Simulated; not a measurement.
# Neighbours in ScCu₂, shell by shell

ScCu₂, tetragonal, space group I4/mmm (No. 139), with a = 3.309 Å and c = 8.367 Å. Cell and atoms were relaxed with PBE.

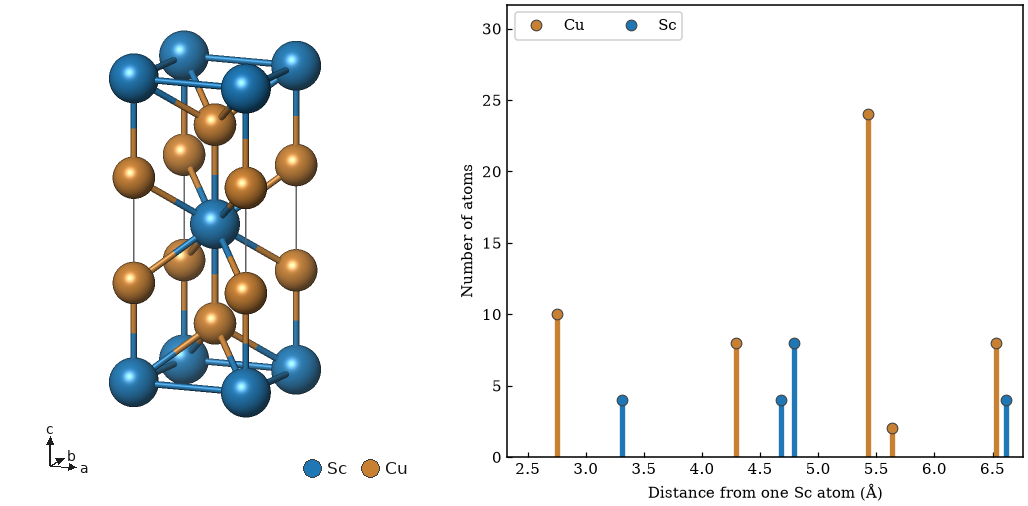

Counting outward from one Sc, the atoms come in shells: 10 Cu at 2.75 Å, 4 Sc at 3.31 Å, 8 Cu at 4.29 Å and 4 Sc at 4.68 Å. These are the distances at which a pair distribution function of the crystal peaks. The nearest other Sc atoms lie 3.31 Å away, 1.20 times as far as the first shell.

| distance (Å) | element | atoms |
| --- | --- | --- |
| 2.749 | Cu | 10 |
| 3.309 | Sc | 4 |
| 4.293 | Cu | 8 |
| 4.680 | Sc | 4 |
| 4.794 | Sc | 8 |
| 5.426 | Cu | 24 |
| 5.633 | Cu | 2 |
| 6.533 | Cu | 8 |
| 6.618 | Sc | 4 |

The structure is taken as given: this run doesn't tell whether it is the form that the compound takes at room conditions.

The run (cell relaxation, PBE, ScCu2, 3 atoms, k-mesh 16×16×16, cutoff 420 eV) took 96 s on 1 thread of Intel Xeon Platinum 8488C (Sapphire Rapids), shared host.
